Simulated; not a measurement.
# TlS: what the fields show

Input

```
crystal:
  lattice:
    - [-3.9979144499, 3.9979144499, 3.4856329017]
    - [3.9979144499, -3.9979144499, 3.4856329017]
    - [3.9979144499, 3.9979144499, -3.4856329017]
  atoms:
    - { symbol: Tl, position: [0.75, 0.25, 0.5] }
    - { symbol: Tl, position: [0.25, 0.75, 0.5] }
    - { symbol: Tl, position: [0.25, 0.25, 0.0] }
    - { symbol: Tl, position: [0.75, 0.75, 0.0] }
    - { symbol: S, position: [0.6703012329, 0.1703012329, 0.8406024659] }
    - { symbol: S, position: [0.1703012329, 0.3296987671, 0.5] }
    - { symbol: S, position: [0.3296987671, 0.8296987671, 0.1593975341] }
    - { symbol: S, position: [0.8296987671, 0.6703012329, 0.5] }
basis:
  ecutwfc: 420
kpoints:
  mp_grid: { grid: [6, 6, 6] }
hamiltonian:
  xc: pbe
scf:
  occupations: { method: gaussian, width: 0.02 }
output:
  forces: true
  stress: true
  eigenvalues: true
  write_density: true
  write_potential: true
  elf: true
  volumetric_format: npy
relax:
  adjacent_minimum: "off"
  f_tol: 0.01
  max_steps: 80
  cell: { stress_tol: 0.05 }
```

Run with:

```sh
dft run input.yaml --threads 1 --pin off --max-ram 2560MiB --backend cpu --events-out ev --progress --plain --runs-dir out
```

Below, planes, directions and counts refer to the conventional cell (a = 8.00 Å, b = 8.00 Å, c = 6.97 Å, α = 90.00°, β = 90.00°, γ = 90.00°).

The fields are those of the relaxed geometry.

Space group I4/mcm.

The calculation used DFT PBE, scalar-relativistic, plane waves, PAW.

In a PAW calculation such maps are meaningful between the atoms, not at the nuclei.

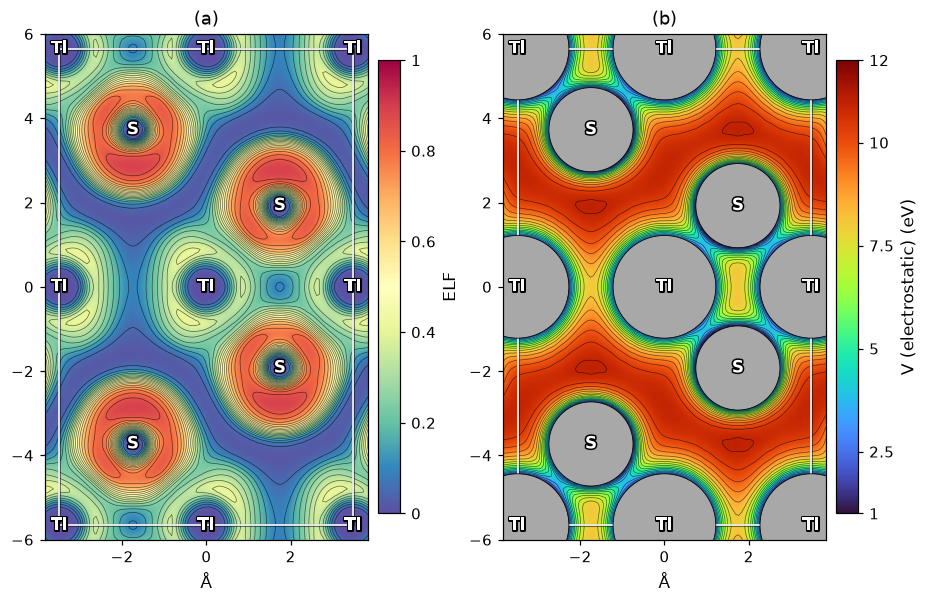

Figure 1. (a) electron localisation function; (b) electrostatic potential energy of an electron on the (110) plane of the conventional cell. Grey discs cover the atomic cores in the potential map.

What do the fields say about this system?

The plane passes through Tl and S nuclei.
Tl–S (2.60 Å): the ELF peaks at about 0.85 in the valence shell of S, 0.8 Å from its nucleus, and drops to about 0.25 between the two atoms.
The ELF also peaks beside S, away from the bonds: lone-pair regions.
Outside the cores the potential energy rises away from the atoms and is highest about 1.8 Å from the nearest atoms; its zero is arbitrary.

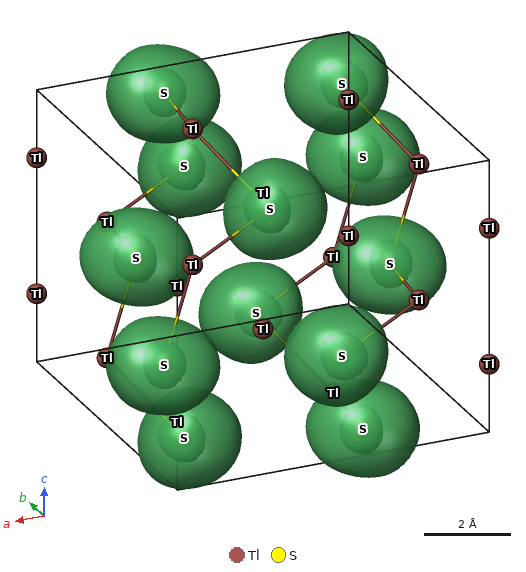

Figure 2. Isosurface of the electron localisation function at 0.7 (green), seen at an oblique angle. Only the valence region is drawn (cores and ρ < 0.01 e/Å³ removed). Sticks mark near contacts.

What do the ELF domains correspond to?

The ELF exceeds this value in eight regions wrapped around S (the valence shell of each), counted in one cell of 16 atoms. Any copies at cell faces, edges or corners count once.

Metal or insulator at this level of theory?

It is gapped, with a Kohn–Sham gap of 0.77 eV on the k-point mesh (the band edges may lie off the mesh, which would make the gap smaller).

Run time: the PBE cell relaxation behind this (8 atoms in its input) took 42 s on one thread of Intel Xeon at 2.7 GHz, with a peak memory of 0.6 GiB. The host was shared with other jobs. The program was a development build.
